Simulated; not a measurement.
## Geometry relaxation, with input and output: HCl

- system: HCl
- method: RKS PBE0-D4/def2-TZVP

Figures and captions count atoms from 1; the log counts them from 0 in places.

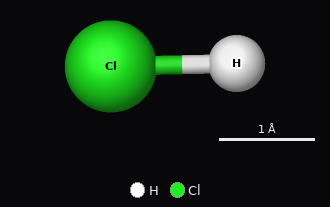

Fig. 1: The structure as given in the input (ball-and-stick view, seen at a tilt). Bond lengths as drawn: Cl–H 1.33 Å.

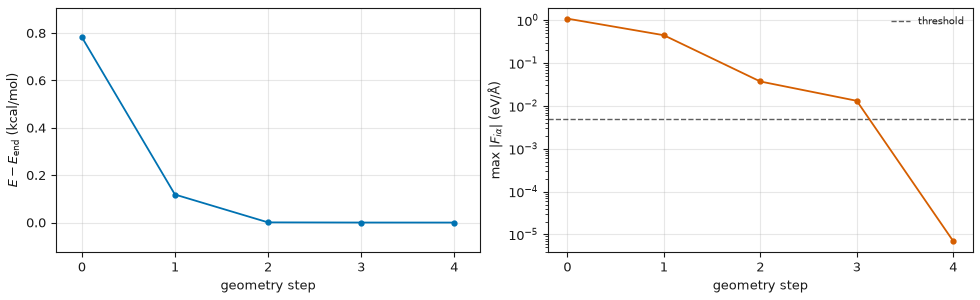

Fig. 2: Progress of the relaxation, step by step (the first geometry is step 0 here and step 1 in the log).

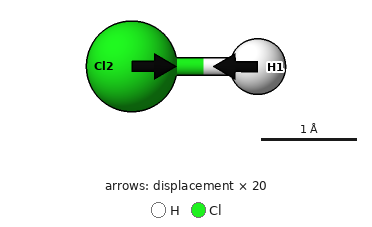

Fig. 3: The starting structure with the displacements as black arrows, magnified 20 times (ball-and-stick view, seen at a tilt). The two geometries are laid on each other by the best rigid fit. The energy falls by 0.78 kcal/mol in 4 geometry steps. The largest force component goes from 1.1 to under 0.0001 eV/Å. The largest moves after the best rigid fit, 0.024 Å, are those of H1 and Cl2. Largest moves by element: Cl 0.024 Å, H 0.024 Å. Distances before and after: H1–Cl2 1.327 → 1.279 Å. (Atoms are counted from 1 in the order of the input.)

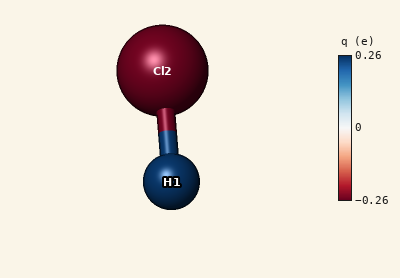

Fig. 4: Mulliken charges, as the colour of each atom (ball-and-stick view, seen at an oblique angle; atoms are numbered from 1 in the order of the input). By element: H +0.25 and Cl −0.25 e.

The input that produced these results follows, with the program's output.

## Input
```yaml
crystal:
  periodic: [false, false, false]
  atoms:
    - {symbol: H, position_ang: [0.838671, 1.023631, 1.592113]}
    - {symbol: Cl, position_ang: [1.167937, 2.085320, 2.316302]}
basis:
  gaussian: {orbitals: def2-TZVP}
hamiltonian: {xc: pbe0, dispersion: d4}
relax: {f_tol: 0.005, max_steps: 200}
```

Launch command:
```bash
dft run in.yaml --threads 4 --pin off --events-out ev --progress --plain --max-ram 9574MiB
```

## Output
```
Functional definition: PBE0
  name "PBE0"
  cite "Adamo & Barone, J. Chem. Phys. 110, 6158 (1999) doi:10.1063/1.478522"
  cite "Perdew, Burke & Ernzerhof, Phys. Rev. Lett. 77, 3865 (1996) doi:10.1103/PhysRevLett.77.3865"
  parent pbe
  parameter a = 0.25
  parameter kappa = 0.804
  parameter beta = 0.06672455060314922
  exchange = (1 - a)*pbe_x(kappa = kappa, mu = beta*pi^2/3) + a*exact_x
  correlation = pbe_c(beta = beta)
312 factors; their error is unknown
mean field evaluation 1: about -12535.0171 eV, gradient 9.4e0 eV
mean field evaluation 2: about -12535.0860 eV, gradient 9.1e0 eV
mean field evaluation 4: about -12535.2437 eV, gradient 2.4e-1 eV
mean field evaluation 8: about -12535.2825 eV, gradient 6.7e-4 eV
mean field -12535.28247489 eV, -460.6631342324 hartree, gradient 4.4e-5 eV, S^2 0.000000; 0 other end points of the search recorded, 0 dependent functions left out
the calculation of the forces begins
reference -12535.28249050 eV, -460.6631348061 hartree; 9, 9 occupied and 34, 34 virtual orbitals, 312 factors
relax step   1: F+E_penalty+E_count = -12535.28708894 eV  Δ(F+E_penalty+E_count) = +0.000e0 eV  max|allowed force component| = 1.089e0 eV/Å  Δτ_max = 0.0000 Å  (20 SCF iters, accepted)
these checks for a lower state are left out or cut short: starts, cluster_reference, orbital_swaps, neighbouring_geometries, increment
312 factors; their error is unknown
mean field evaluation 16: about -12535.3113 eV, gradient 8.4e-6 eV
mean field -12535.31131121 eV, -460.6641939479 hartree, gradient 9.0e-6 eV, S^2 0.000000; 0 other end points of the search recorded, 0 dependent functions left out
the calculation of the forces begins
reference -12535.31132665 eV, -460.6641945153 hartree; 9, 9 occupied and 34, 34 virtual orbitals, 312 factors
relax step   2: F+E_penalty+E_count = -12535.31590324 eV  Δ(F+E_penalty+E_count) = -2.881e-2 eV  max|allowed force component| = 4.465e-1 eV/Å  Δτ_max = 0.0148 Å  (25 SCF iters, accepted)
these checks for a lower state are left out or cut short: starts, cluster_reference, orbital_swaps, neighbouring_geometries, increment
312 factors; their error is unknown
mean field -12535.31642643 eV, -460.6643819288 hartree, gradient 9.9e-6 eV, S^2 0.000000; 0 other end points of the search recorded, 0 dependent functions left out
the calculation of the forces begins
reference -12535.31644177 eV, -460.6643824925 hartree; 9, 9 occupied and 34, 34 virtual orbitals, 312 factors
relax step   3: F+E_penalty+E_count = -12535.32100321 eV  Δ(F+E_penalty+E_count) = -5.100e-3 eV  max|allowed force component| = 3.715e-2 eV/Å  Δτ_max = 0.0098 Å  (25 SCF iters, accepted)
these checks for a lower state are left out or cut short: starts, cluster_reference, orbital_swaps, neighbouring_geometries, increment
312 factors; their error is unknown
mean field evaluation 32: about -12535.3165 eV, gradient 1.2e-4 eV
mean field -12535.31645382 eV, -460.6643829352 hartree, gradient 1.3e-5 eV, S^2 0.000000; 0 other end points of the search recorded, 0 dependent functions left out
the calculation of the forces begins
reference -12535.31646917 eV, -460.6643834992 hartree; 9, 9 occupied and 34, 34 virtual orbitals, 312 factors
relax step   4: F+E_penalty+E_count = -12535.32103213 eV  Δ(F+E_penalty+E_count) = -2.892e-5 eV  max|allowed force component| = 1.316e-2 eV/Å  Δτ_max = 0.0010 Å  (19 SCF iters, accepted)
these checks for a lower state are left out or cut short: starts, cluster_reference, orbital_swaps, neighbouring_geometries, increment
312 factors; their error is unknown
mean field -12535.31645841 eV, -460.6643831038 hartree, gradient 3.2e-5 eV, S^2 0.000000; 0 other end points of the search recorded, 0 dependent functions left out
the calculation of the forces begins
reference -12535.31647375 eV, -460.6643836677 hartree; 9, 9 occupied and 34, 34 virtual orbitals, 312 factors
relax step   5: F+E_penalty+E_count = -12535.32103631 eV  Δ(F+E_penalty+E_count) = -4.184e-6 eV  max|allowed force component| = 7.141e-6 eV/Å  Δτ_max = 0.0003 Å  (16 SCF iters, accepted)
312 factors; their error is unknown
mean field -12535.31645841 eV, -460.6643831038 hartree, gradient 3.2e-5 eV, S^2 0.000000; 1 other end points of the search recorded, 0 dependent functions left out
the calculation of the forces begins
reference -12535.31647375 eV, -460.6643836677 hartree; 9, 9 occupied and 34, 34 virtual orbitals, 312 factors
Total energy: -12535.32105166 eV, -460.6645519027 hartree
Atom 0 at     0.844603     1.042757     1.605159 Å, force     0.000002     0.000007     0.000005 eV/Å
Atom 1 at     1.162005     2.066194     2.303256 Å, force    -0.000002    -0.000007    -0.000005 eV/Å
Dipole moment:    -0.065178    -0.210162    -0.143354 e Å
```

## Trajectory as extended XYZ (Å, eV, eV/Å), 5 frames, from step=1 to step=5
```
2
Properties=species:S:1:pos:R:3:forces:R:3 step=1 energy=-12535.28709
H     0.8387    1.0236    1.5921    0.3377   1.0888   0.7427
Cl    1.1679    2.0853    2.3163   -0.3377  -1.0888  -0.7427
2
Properties=species:S:1:pos:R:3:forces:R:3 step=2 energy=-12535.31590
H     0.8424    1.0355    1.6002    0.1385   0.4465   0.3045
Cl    1.1643    2.0734    2.3082   -0.1385  -0.4465  -0.3045
2
Properties=species:S:1:pos:R:3:forces:R:3 step=3 energy=-12535.32100
H     0.8448    1.0433    1.6055   -0.0115  -0.0371  -0.0253
Cl    1.1618    2.0656    2.3029    0.0115   0.0371   0.0253
2
Properties=species:S:1:pos:R:3:forces:R:3 step=4 energy=-12535.32103
H     0.8445    1.0426    1.6050    0.0041   0.0132   0.0090
Cl    1.1621    2.0664    2.3034   -0.0041  -0.0132  -0.0090
2
Properties=species:S:1:pos:R:3:forces:R:3 step=5 energy=-12535.32104
H     0.8446    1.0428    1.6052    0.0000   0.0000   0.0000
Cl    1.1620    2.0662    2.3033    0.0000   0.0000   0.0000
```

## Results in brief

| quantity | value |
| --- | --- |
| outcome | converged |
| total energy | −12535.3211 eV |
| mean-field energy | −12535.3165 eV |
| dispersion energy | −0.0046 eV |
| SCF solution under orbital rotations | stable |
| largest force (length of the vector) at the end | under 0.001 eV/Å |
| dipole moment | 1.26 D |
| hardware | 4 threads of Arm Neoverse V2, 23 GiB of memory available, shared host |
| wall time | 0.6 s (CPU time 1.7 s) |
| peak memory | 0.52 GiB |
